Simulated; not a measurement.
**BaTiO3 (P4mm): a sound gap and some common mistakes**

How do typical input mistakes show in the output? The test case is BaTiO3 (P4mm).

Calculated with an electronic-structure code; DFT, r2SCAN, plane waves, PAW.

The database entry behind the starting cell differs from later determinations by our own check (c/a about 0.6 % short), so it need not match the best structure at ambient conditions.

## (1) The starting structure

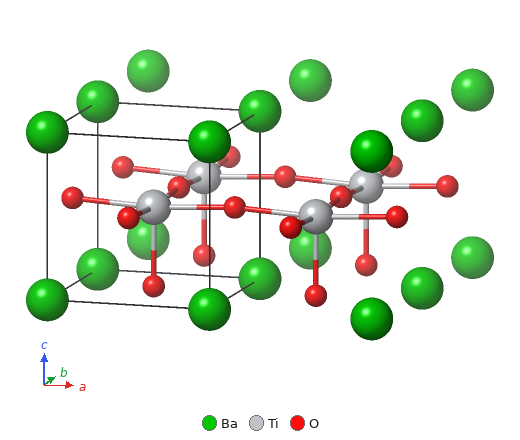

The starting structure, seen slightly off an axis (barium green, titanium light grey, oxygen red). 2×2×1 cells are drawn. Some periodic images of atoms are drawn too.

The cell and positions come from the Crystallography Open Database and are kept as given unless a step says otherwise. Spin-orbit coupling is left out unless a step names it. The default PAW set here is soft_2. Its files were made with PBE.

## (2) The sound run: r2SCAN bands

The cheap functional maps the bands first; the places of the edges decide which points the dearer methods must see.

input.yaml

```yaml
crystal:
  lattice:
    - [3.9998, 0.0, 0.0]
    - [0.0, 3.9998, 0.0]
    - [0.0, 0.0, 4.018]
  atoms:
    - { symbol: Ba, position: [0.0, 0.0, 0.0] }
    - { symbol: Ti, position: [0.5, 0.5, 0.49] }
    - { symbol: O, position: [0.5, 0.5, 0.019] }
    - { symbol: O, position: [0.5, 0.0, 0.517] }
    - { symbol: O, position: [0.0, 0.5, 0.517] }
kpoints:
  mp_grid: { grid: [6, 6, 6] }
  band_path:
    path:
      - [[0.0, 0.0, 0.0], [0.0, 0.5, 0.0], [0.5, 0.5, 0.0], [0.0, 0.0, 0.0], [0.0, 0.0, 0.5], [0.0, 0.5, 0.5], [0.5, 0.5, 0.5], [0.0, 0.0, 0.5]]
      - [[0.0, 0.5, 0.0], [0.0, 0.5, 0.5]]
      - [[0.5, 0.5, 0.0], [0.5, 0.5, 0.5]]
    npoints: 10
hamiltonian:
  xc: r2scan
scf:
  occupations: { method: fermi_dirac, width: 0.02 }
  n_extra_bands: 5
output:
  eigenvalues: true
  forces: true
  stress: true
  write_density: true
  write_potential: true
  elf: true
  volumetric_format: npy
```

Launch:

```bash
> dft run input.yaml --threads 3 --pin off --max-ram 64512MiB --backend cuda --events-out ev --progress --plain --runs-dir out --devices 1 --max-vram 24GiB  # rebuilt from the run's record
```

Numbers of over 12 decimals in the logs are rounded to 6 here.

What it wrote:

```text
scf.n_extra_bands = 5 over 20 filled bands (N_el = 40.0): the run solves 25 bands
GPUs: using 1 of 1 available (devices: 1).
Engine: dft, x86_64-unknown-linux-gnu
Pseudopotentials: kind: paw
Pseudopotential: Ba, paw, valence charge 10, recommended cutoff 500 eV (meta_gga), Ba.paw
Pseudopotential: Ti, paw, valence charge 12, recommended cutoff 500 eV (meta_gga), Ti.paw
Pseudopotential: O, paw, valence charge 6, recommended cutoff 500 eV (meta_gga), O.paw
Functional definition: r2SCAN
  parameter k0 = 0.174
  parameter k1 = 0.065
  parameter a1 = 4.9479
  exchange = r2scan_x(k0 = k0, k1 = k1, a1 = a1)
  correlation = r2scan_c
device memory: the entry about to start is reckoned to put 2.4 GiB on a device that reports 72.5 GiB free (of which the cap on the GPU budget leaves the run 24.0 GiB)
GPU FFT provider: cuFFT
GPU libraries: cuBLAS 13.8.2, cuFFT 12.4.0, cuSOLVER 12.3.4
Crystal: 5 atoms, lattice volume = 64.282 Å³
Basis set: ecut = 500 eV, 1647 PW (Γ), exchange–correlation on 120×120×120 points (64 copies of the dense FFT grid, shifted against one another)
Bands: 25, of which v1, the nominal top of the filled ones, is band 20 counted from 1 (19 counted from 0)
Symmetry: 8 space group operations
Space group: P4mm (ITA 99), of the structure as read, at distance tolerance 4.0e-5 Å
k-points: 40 of 216 (time reversal used)
Non-local potential: Ba, projectors of the file, l = 0: 3, l = 1: 2, l = 2: 2, l = 3: 2
Non-local potential: Ti, projectors of the file, l = 0: 3, l = 1: 2, l = 2: 3, l = 3: 1
Non-local potential: O, projectors of the file, l = 0: 2, l = 1: 2, l = 2: 1
PAW form: soft (Blöchl's): semilocal exchange-correlation on the pseudo side does not see the compensation charge
PAW frozen core: Ba, regenerated for the run's functional (the file was generated under x = pbe(κ = 0.804, μ = 0.219515), c = pbe(β = 0.066725))
PAW frozen core: Ti, regenerated for the run's functional (the file was generated under x = pbe(κ = 0.804, μ = 0.219515), c = pbe(β = 0.066725))
PAW frozen core: O, regenerated for the run's functional (the file was generated under x = pbe(κ = 0.804, μ = 0.219515), c = pbe(β = 0.066725))
PAW one-centre angular grid: Ba, 302 points (default); XC on 160 Gauss nodes
PAW one-centre angular grid: Ti, 590 points (default); XC on 160 Gauss nodes
PAW one-centre angular grid: O, 302 points (default); XC on 160 Gauss nodes
Initial density: superposition of atomic densities (neutral atoms: chi_scale 0, normalization atom), corrected by the library's trained network
Initial wavefunctions: pseudopotential atomic-orbital guess
GPU buffer pool allocated for 27000 grid points (all kernels)
GPU transforms: local potential and band sums: pruned to the plane-wave sphere, on 30×30×30
[...]
SCF iter   5: F=—  HF=-10183.806463 eV  |F-HF|=—  |Δ(HF+E_count)|=   2.06e-4  Δρ=3.33e-4  dr2=5.55e-5  dr2_τ=4.92e-6  ethr=2.56e-6  ⟨swp⟩=2.3  Hψ=1339  notcnv=0  defer=40
SCF iter   6: F=—  HF=-10183.806471 eV  |F-HF|=—  |Δ(HF+E_count)|=   8.64e-6  Δρ=1.67e-4  dr2=1.58e-5  dr2_τ=2.14e-6  ethr=1.39e-7  ⟨swp⟩=2.0  Hψ=1553  notcnv=0  defer=40
SCF iter   7: F=—  HF=-10183.806469 eV  |F-HF|=—  |Δ(HF+E_count)|=   2.28e-6  Δρ=5.39e-5  dr2=2.10e-6  dr2_τ=1.06e-7  ethr=3.95e-8  ⟨swp⟩=2.0  Hψ=1448  notcnv=0  defer=40
SCF iter   8: F=—  HF=-10183.806469 eV  |F-HF|=—  |Δ(HF+E_count)|=   1.02e-7  Δρ=1.71e-5  dr2=2.15e-7  dr2_τ=1.38e-8  ethr=5.25e-9  ⟨swp⟩=2.1  Hψ=1434  notcnv=0  defer=40
SCF iter   9: F=-10183.806469 eV  HF=-10183.806469 eV  |F-HF|=1.13e-8  |Δ(HF+E_count)|=   2.63e-8  Δρ=4.37e-6  dr2=1.35e-8  dr2_τ=2.52e-10  ethr=2.50e-10  ⟨swp⟩=14.2  Hψ=9175  notcnv=0
SCF 1 converged in 9 iterations: F = -10183.806469 eV  dr2 = 1.35e-8
[...]
device memory: the entry about to start is reckoned to put 2.9 GiB on a device that reports 75.2 GiB free (of which the cap on the GPU budget leaves the run 24.0 GiB)
NSCF: frozen V_eff on 93 k-points, pencils in batches of 32, up to order 112
SCF converged after 9 iterations
Free energy (F): -10183.806469 eV
Harris-Foulkes:  -10183.806469 eV  (|F-HF|=1.13e-8)
Internal energy: -10183.806469 eV  (E = F + TS)
E sigma→0 (E₀):  -10183.806469 eV
Fermi energy:    11.090424 eV
--- Per-component energies (eV) ---
  E_band       = -175.262025
  E_kinetic    = 973.521018
  E_local      = -2099.784735  (includes V_loc(G=0)·N_el)
  E_nonlocal   = 199.427225
  E_hartree    = 819.889487
  E_xc         = -475.316486
  E_vxc        = -604.225219  (∫ρ·V_xc dr)
  E_paw        = -6784.889241  (= ΣΔE_a)
  E_vpaw       = -320.737798  (= ΣTr[D̂ρ^β])
  E_aug_tail   = 0.003065  (compensation charges beyond the density's cutoff)
  E_vtau       = 36.755432  (kinetic-family band-sum trace: ∫τ·v_τ [+ j·A + Jᵃ·Aᵃ] dr)
  E_ewald      = -2816.377938
  E_core_change = -0.278864  (= ΣΔE_core)
  E_smearing   = -0.000000  (= −TS)
  E_closure    = 0.000000  (closes the sum)
  Σ components = -10183.806469   (vs F -10183.806469, Δ=0.00e0)
--- Forces (eV/Å), atoms counted from 1 ---
  atom   1  Ba     0.00000000     0.00000000     0.05642413
  atom   2  Ti    -0.00000000     0.00000000    -0.17433526
  atom   3  O      0.00000000     0.00000000     0.39285599
  atom   4  O     -0.00000000     0.00000000    -0.13749421
  atom   5  O     -0.00000000    -0.00000000    -0.13749421
  max |Σ_I F_I| component: 4.36e-5 eV/Å
--- Stress (GPa, compression-positive) ---
       -1.068770       0.000000       0.000000
        0.000000      -1.068770       0.000000
        0.000000       0.000000      -0.207123
  P = ⅓ Tr σ = -0.7816 GPa (-7.816 kbar)
--- Band table (eV; the first three rows and the last of 40) ---
  k-point 0: bands = [... 16 lower, 8.8055, 9.7105, 9.7360, 9.7360, 12.1780, 12.3806, 12.3806, 14.3031, ... 1 higher]
  k-point 1: bands = [... 16 lower, 8.6047, 9.1668, 9.6136, 9.6136, 12.2072, 12.8059, 12.8059, 14.3025, ... 1 higher]
  k-point 2: bands = [... 16 lower, 8.2498, 8.4047, 9.3972, 9.3972, 12.2672, 13.5573, 13.5573, 14.3029, ... 1 higher]
  k-point 39: bands = [... 16 lower, 7.6147, 9.9047, 9.9047, 9.9921, 14.5352, 14.5352, 14.5388, 17.2631, ... 1 higher]
```

Run time: 4.7 s. Hardware: 1 × NVIDIA H100 80GB HBM3 (shared by 3 runs) with 3 threads of AMD EPYC 7R13 (Zen 3), shared host; peak memory 1.1 GiB; 6.2 s of CPU time.

In the SCF lines HF is the Harris–Foulkes energy and dr2 the Hartree energy of the density residual, in eV; the loop may stop once dr2 is under the threshold and the program's other checks hold. Hψ counts applications of the Hamiltonian.

This step gave:

```
pressure             : -0.7816 GPa
filled bands         : 20
gap                  : 2.186 eV
valence top at       : A
conduction bottom at : Γ
least direct gap     : 2.442 eV
```

The gap is indirect, with the least direct gap 0.26 eV higher.

## (3) Faulty input 1

input.yaml, the sections that differ from step 2:

```yaml
kpoints:
  mp_grid: { grid: [6, 6, 6] }
  band_path:
    path:
      - [0.0, 0.0, 0.0]
      - [0.0, 0.5, 0.0]
      - [0.5, 0.5, 0.0]
      - [0.0, 0.0, 0.5]
      - [0.0, 0.5, 0.5]
      - [0.5, 0.5, 0.5]
    npoints: 1
scf:
  occupations: { method: fermi_dirac, width: 0.02 }
  n_extra_bands: 5
  max_iter: 60
basis:
  ecutwfc: 100
# crystal, hamiltonian, output: as in step 2
```

What it wrote:

```text
Warning: basis.ecutwfc = 100 eV is below the records' recommended 500 eV, and the density's cutoff is lower with it unless basis.ecutrho_ratio is high enough to keep the records' density cutoff: compare with a run at a higher cutoff
[...]
GPUs: using 1 of 1 available (devices: 1).
[...]
GPU FFT provider: cuFFT
GPU libraries: cuBLAS 13.8.2, cuFFT 12.4.0, cuSOLVER 12.3.4
Crystal: 5 atoms, lattice volume = 64.282 Å³
Basis set: ecut = 100 eV, 147 PW (Γ), exchange–correlation on 60×60×60 points (64 copies of the dense FFT grid, shifted against one another)
Bands: 25, of which v1, the nominal top of the filled ones, is band 20 counted from 1 (19 counted from 0)
Symmetry: 8 space group operations
[...]
k-points: 40 of 216 (time reversal used)
[...]
GPU buffer pool allocated for 3375 grid points (all kernels)
[...]
SCF iter   1: F=—  HF=-10007.727893 eV  |F-HF|=—  |Δ(HF+E_count)|=         —  Δρ=5.41e-1  dr2=1.24e2  dr2_τ=1.21e1  ethr=1.77e-3  ⟨swp⟩=6.6  Hψ=5110  notcnv=0
[...]
SCF iter   9: F=-9942.487592 eV  HF=-9942.487592 eV  |F-HF|=1.98e-10  |Δ(HF+E_count)|=   2.40e-8  Δρ=1.06e-6  dr2=5.87e-10  dr2_τ=2.88e-11  ethr=2.18e-10  ⟨swp⟩=4.2  Hψ=4961  notcnv=0
SCF 1 converged in 9 iterations: F = -9942.487592 eV  dr2 = 5.87e-10
[...]
NSCF: frozen V_eff on 6 k-points
SCF converged after 9 iterations
Free energy (F): -9942.487592 eV
[...]
Internal energy: -9942.487227 eV  (E = F + TS)
E sigma→0 (E₀):  -9942.487409 eV
Entropy (-TS):   -0.000364 eV (-0.073 meV/atom)
Fermi energy:    14.356628 eV
[...]
--- Forces (eV/Å), atoms counted from 1 ---
  atom   1  Ba     0.00000000     0.00000000     0.93834121
  atom   2  Ti    -0.00000000     0.00000000    -5.69688721
  atom   3  O      0.00000000     0.00000000     6.88031362
  atom   4  O     -0.00000000    -0.00000000    -1.05669617
  atom   5  O     -0.00000000     0.00000000    -1.05669617
  max |Σ_I F_I| component: 8.38e-3 eV/Å
--- Stress (GPa, compression-positive) ---
      -12.464493       0.000000      -0.000000
        0.000000     -12.464493       0.000000
       -0.000000       0.000000     -25.740797
  P = ⅓ Tr σ = -16.8899 GPa (-168.899 kbar)
--- Band table (eV; the first three rows and the last of 40) ---
  k-point 0: bands = [... 16 lower, 9.1573, 13.5893, 14.3367, 14.3367, 15.3016, 15.4389, 15.4389, 16.2854, ... 1 higher]
  k-point 1: bands = [... 16 lower, 10.4170, 11.8280, 13.2774, 13.2774, 15.3440, 16.3700, 16.4172, 16.4172, ... 1 higher]
  k-point 2: bands = [... 16 lower, 10.0985, 10.4692, 10.4692, 10.9053, 14.4657, 15.7551, 17.5099, 18.8863, ... 1 higher]
  k-point 39: bands = [... 16 lower, 9.9431, 13.3638, 13.3638, 13.4289, 18.8539, 18.9069, 18.9069, 20.5821, ... 1 higher]
```

Run time: 3.9 s. Hardware: 1 × NVIDIA H100 80GB HBM3 (shared by 3 runs) with 3 threads; peak memory 0.97 GiB; 4.1 s of CPU time.

It printed:

```
Fermi energy     : 14.36 eV
pressure         : -16.89 GPa
gap              : 0.01822 eV
least direct gap : 0.9649 eV
```

**Question.** What is the fault?

The run ended normally, though the input holds a fault or crude settings.

The fault: cutoff far too low. The basis can't hold the pseudo-orbitals, so levels and energy are far off. The gap by band count reads 0.02 eV against 2.19 eV.

## (4) Faulty input 2

input.yaml, the sections that differ from step 3:

```yaml
crystal:
  lattice:
    - [7.5585264548, 0.0, 0.0]
    - [0.0, 7.5585264548, 0.0]
    - [0.0, 0.0, 7.5929194698]
  atoms:
    - { symbol: Ba, position: [0.0, 0.0, 0.0] }
    - { symbol: Ti, position: [0.5, 0.5, 0.49] }
    - { symbol: O, position: [0.5, 0.5, 0.019] }
    - { symbol: O, position: [0.5, 0.0, 0.517] }
    - { symbol: O, position: [0.0, 0.5, 0.517] }
kpoints:
  mp_grid: { grid: [2, 2, 2] }
scf:
  occupations: { method: fermi_dirac, width: 0.1 }
  n_extra_bands: 5
  max_iter: 50
# hamiltonian, output: as in step 3
# basis: removed
```

What it wrote:

```text
scf.n_extra_bands = 5 over 20 filled bands (N_el = 40.0): the run solves 25 bands
GPUs: using 1 of 1 available (devices: 1).
Engine: dft, x86_64-unknown-linux-gnu
Pseudopotentials: kind: paw
Pseudopotential: Ba, paw, valence charge 10, recommended cutoff 500 eV (meta_gga), Ba.paw
Pseudopotential: Ti, paw, valence charge 12, recommended cutoff 500 eV (meta_gga), Ti.paw
Pseudopotential: O, paw, valence charge 6, recommended cutoff 500 eV (meta_gga), O.paw
Functional definition: r2SCAN
  parameter k0 = 0.174
  parameter k1 = 0.065
  parameter a1 = 4.9479
  exchange = r2scan_x(k0 = k0, k1 = k1, a1 = a1)
  correlation = r2scan_c
device memory: the entry about to start is reckoned to put 4.6 GiB on a device that reports 71.4 GiB free (of which the cap on the GPU budget leaves the run 24.0 GiB)
GPU FFT provider: cuFFT
GPU libraries: cuBLAS 13.8.2, cuFFT 12.4.0, cuSOLVER 12.3.4
Crystal: 5 atoms, lattice volume = 433.794 Å³
Basis set: ecut = 500 eV, 11051 PW (Γ), exchange–correlation on 240×240×240 points (64 copies of the dense FFT grid, shifted against one another)
Bands: 25, of which v1, the nominal top of the filled ones, is band 20 counted from 1 (19 counted from 0)
Symmetry: 8 space group operations
Space group: P4mm (ITA 99), of the structure as read, at distance tolerance 7.6e-5 Å
k-points: 6 of 8
Non-local potential: Ba, projectors of the file, l = 0: 3, l = 1: 2, l = 2: 2, l = 3: 2
Non-local potential: Ti, projectors of the file, l = 0: 3, l = 1: 2, l = 2: 3, l = 3: 1
Non-local potential: O, projectors of the file, l = 0: 2, l = 1: 2, l = 2: 1
PAW form: soft (Blöchl's): semilocal exchange-correlation on the pseudo side does not see the compensation charge
PAW frozen core: Ba, regenerated for the run's functional (the file was generated under x = pbe(κ = 0.804, μ = 0.219515), c = pbe(β = 0.066725))
PAW frozen core: Ti, regenerated for the run's functional (the file was generated under x = pbe(κ = 0.804, μ = 0.219515), c = pbe(β = 0.066725))
PAW frozen core: O, regenerated for the run's functional (the file was generated under x = pbe(κ = 0.804, μ = 0.219515), c = pbe(β = 0.066725))
PAW one-centre angular grid: Ba, 302 points (default); XC on 160 Gauss nodes
PAW one-centre angular grid: Ti, 590 points (default); XC on 160 Gauss nodes
PAW one-centre angular grid: O, 302 points (default); XC on 160 Gauss nodes
Initial density: superposition of atomic densities (neutral atoms: chi_scale 0, normalization atom), corrected by the library's trained network
Initial wavefunctions: pseudopotential atomic-orbital guess
GPU buffer pool allocated for 216000 grid points (all kernels)
GPU transforms: local potential and band sums: pruned to the plane-wave sphere, on 60×60×60
Functional: x = r2scan, c = r2scan; τ floored in thin density (d = 2e-4 eV/Å³)
[...]
SCF iter   4: F=—  HF=-10155.784198 eV  |F-HF|=—  |Δ(HF+E_count)|=    1.54e0  Δρ=1.79e-1  dr2=3.20e2  dr2_τ=8.12e0  ethr=1.77e-3  ⟨swp⟩=2.0  Hψ=279  notcnv=0  recentre
SCF iter   5: F=—  HF=-10154.130901 eV  |F-HF|=—  |Δ(HF+E_count)|=    1.65e0  Δρ=5.92e-2  dr2=3.35e1  dr2_τ=8.95e-1  ethr=1.77e-3  ⟨swp⟩=2.3  Hψ=294  notcnv=0
SCF iter   6: F=—  HF=-10153.600362 eV  |F-HF|=—  |Δ(HF+E_count)|=   5.31e-1  Δρ=4.05e-2  dr2=1.71e1  dr2_τ=3.45e-1  ethr=1.77e-3  ⟨swp⟩=3.5  Hψ=363  notcnv=0
SCF iter   7: F=—  HF=-10155.678998 eV  |F-HF|=—  |Δ(HF+E_count)|=    2.08e0  Δρ=6.20e-2  dr2=3.96e1  dr2_τ=9.45e-1  ethr=1.77e-3  ⟨swp⟩=7.2  Hψ=806  notcnv=0  recentre
SCF iter   8: F=—  HF=-10154.854487 eV  |F-HF|=—  |Δ(HF+E_count)|=   8.25e-1  Δρ=6.18e-2  dr2=3.69e1  dr2_τ=9.19e-1  ethr=1.77e-3  ⟨swp⟩=4.2  Hψ=397  notcnv=0  defer=2
SCF iter   9: F=—  HF=-10154.664615 eV  |F-HF|=—  |Δ(HF+E_count)|=   1.90e-1  Δρ=6.11e-2  dr2=3.63e1  dr2_τ=9.15e-1  ethr=1.77e-3  ⟨swp⟩=1.0  Hψ=158  notcnv=0
SCF iter  10: F=—  HF=-10153.985041 eV  |F-HF|=—  |Δ(HF+E_count)|=   6.80e-1  Δρ=5.39e-2  dr2=2.89e1  dr2_τ=6.87e-1  ethr=1.77e-3  ⟨swp⟩=1.8  Hψ=165  notcnv=0
[...]
SCF iter  41: F=-10153.225300 eV  HF=-10153.225387 eV  |F-HF|=8.71e-5  |Δ(HF+E_count)|=   6.85e-5  Δρ=1.66e-4  dr2=1.19e-4  dr2_τ=5.02e-6  ethr=6.44e-8  ⟨swp⟩=2.3  Hψ=299  notcnv=0  recentre
SCF iter  42: F=-10153.225316 eV  HF=-10153.225381 eV  |F-HF|=6.55e-5  |Δ(HF+E_count)|=   5.18e-6  Δρ=1.59e-4  dr2=9.74e-5  dr2_τ=4.46e-6  ethr=6.44e-8  ⟨swp⟩=1.0  Hψ=150  notcnv=0
SCF iter  43: F=-10153.225458 eV  HF=-10153.225453 eV  |F-HF|=5.04e-6  |Δ(HF+E_count)|=   7.16e-5  Δρ=1.56e-4  dr2=4.31e-5  dr2_τ=1.89e-6  ethr=6.44e-8  ⟨swp⟩=2.2  Hψ=295  notcnv=0
SCF iter  44: F=-10153.225444 eV  HF=-10153.225530 eV  |F-HF|=8.68e-5  |Δ(HF+E_count)|=   7.73e-5  Δρ=2.01e-4  dr2=1.53e-4  dr2_τ=4.72e-6  ethr=6.44e-8  ⟨swp⟩=2.3  Hψ=298  notcnv=0  recentre
SCF iter  45: F=-10153.225104 eV  HF=-10153.225404 eV  |F-HF|=2.99e-4  |Δ(HF+E_count)|=   1.27e-4  Δρ=2.55e-4  dr2=3.75e-4  dr2_τ=1.16e-5  ethr=6.44e-8  ⟨swp⟩=3.0  Hψ=303  notcnv=0
SCF iter  46: F=-10153.225177 eV  HF=-10153.225399 eV  |F-HF|=2.22e-4  |Δ(HF+E_count)|=   4.43e-6  Δρ=2.30e-4  dr2=2.88e-4  dr2_τ=8.99e-6  ethr=6.44e-8  ⟨swp⟩=1.0  Hψ=158  notcnv=0
SCF iter  47: F=-10153.225404 eV  HF=-10153.225410 eV  |F-HF|=5.87e-6  |Δ(HF+E_count)|=   1.09e-5  Δρ=1.55e-4  dr2=4.97e-5  dr2_τ=1.96e-6  ethr=6.44e-8  ⟨swp⟩=2.2  Hψ=289  notcnv=0
SCF iter  48: F=-10153.225473 eV  HF=-10153.225494 eV  |F-HF|=2.07e-5  |Δ(HF+E_count)|=   8.37e-5  Δρ=1.67e-4  dr2=7.26e-5  dr2_τ=3.59e-6  ethr=6.44e-8  ⟨swp⟩=4.7  Hψ=790  notcnv=0
SCF iter  49: F=-10153.225344 eV  HF=-10153.225338 eV  |F-HF|=5.55e-6  |Δ(HF+E_count)|=   1.56e-4  Δρ=1.28e-4  dr2=2.75e-5  dr2_τ=1.83e-6  ethr=6.44e-8  ⟨swp⟩=3.2  Hψ=597  notcnv=0
SCF iter  50: F=-10153.225220 eV  HF=-10153.225207 eV  |F-HF|=1.33e-5  |Δ(HF+E_count)|=   1.31e-4  Δρ=1.13e-4  dr2=1.37e-5  dr2_τ=8.13e-7  ethr=6.44e-8  ⟨swp⟩=2.5  Hψ=567  notcnv=0
Error: did not converge after 50 iterations: dr2 = 1.37e-5 (threshold 1.00e-7), under the density mixer `msr1`, which `scf.mixing.algorithm: auto` chose by the deck's other keys (type `scf.mixing.algorithm: msr1` to keep it); the highest band holds charge, and too few bands can keep an SCF from converging: raise `scf.n_extra_bands` (try 30 bands in all); raise `scf.max_iter`, which need not help a stalled SCF, or adj [...]
```

Elapsed: 11 s, on 1 × NVIDIA H100 80GB HBM3 (shared by 3 runs) with 3 threads; peak memory 1 GiB.

Q: What is the fault?

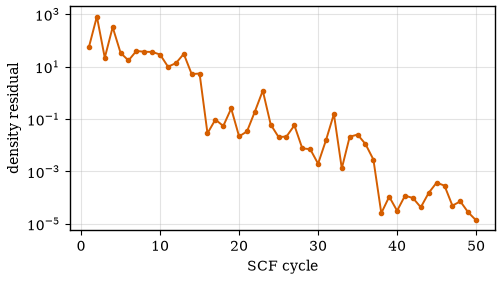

Residual by cycle in this run.

The run stopped without converging, so none of its numbers is a property of the system.

After 50 cycles the residual stands at 1.4e-5, still falling. The cap of 50 cycles in the input ended the loop.

The program's message: “Error: did not converge after 50 iterations: dr2 = 1.37e-5 (threshold 1.00e-7), under the density mixer `msr1`, which `scf.mixing.algorithm: auto` chose by the deck's other keys (type `scf.mixing.algo …”

The fault: lattice typed in bohr. The numbers were read as ångström, so the cell is 1.89 times too long in every direction and the atoms are nearly free.

(Continued in part 2 of 2.)

[Paths, hosts, dates, memory and timing lines, banners, echoed tables and standing remarks are left out of the program output.]

[Logs are printed without paths, hosts, clocks, repeated set-up lines and the standing remarks that a program may print on its own settings, such as how far it seeks lower states.]

[Runs of the session that timed out or met a known fault of the program may be left out.]

[Cells called generated may have been cut or substituted from an entry of the Crystallography Open Database or the Materials Project.]

[Hosts, paths, dates, database ids (printed as entryN), source tags and the programs' standing remarks are cut or masked in the printed files.]
